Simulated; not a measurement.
# Neighbours in GdSe, shell by shell

GdSe (space group Fm3̄m, No. 225), a = 5.673 Å. The picture shows the structure after relaxing cell and atoms with PBEsol with D3(BJ) dispersion.

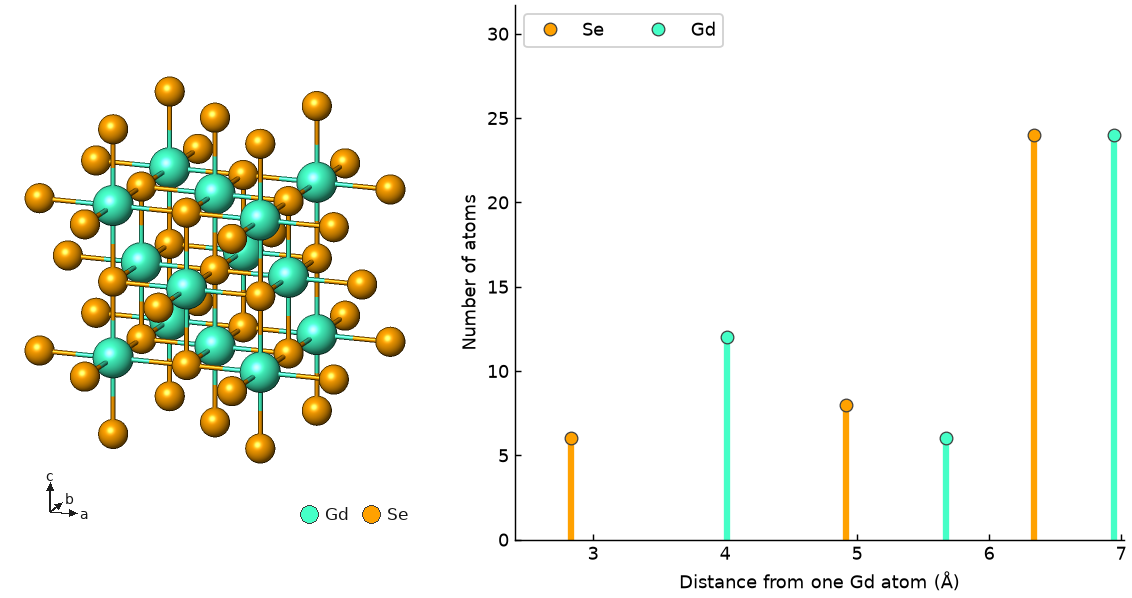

Counting outward from one Gd, the atoms come in shells: 6 Se at 2.84 Å, 12 Gd at 4.01 Å, 8 Se at 4.91 Å and 6 Gd at 5.67 Å. These are the distances at which a pair distribution function of the crystal peaks. The nearest other Gd atoms lie 4.01 Å away, 1.41 times as far as the first shell.

| distance (Å) | element | atoms |
| --- | --- | --- |
| 2.836 | Se | 6 |
| 4.011 | Gd | 12 |
| 4.913 | Se | 8 |
| 5.673 | Gd | 6 |
| 6.342 | Se | 24 |
| 6.948 | Gd | 24 |

The run (cell relaxation, PBEsol+D3(BJ), spin-polarised, GdSe, 4 atoms, k-mesh 9×9×9, cutoff 420 eV) took 85 s on 4 threads of Intel Xeon Platinum 8259CL at 2.50GHz (Skylake/Cascade Lake), shared host.
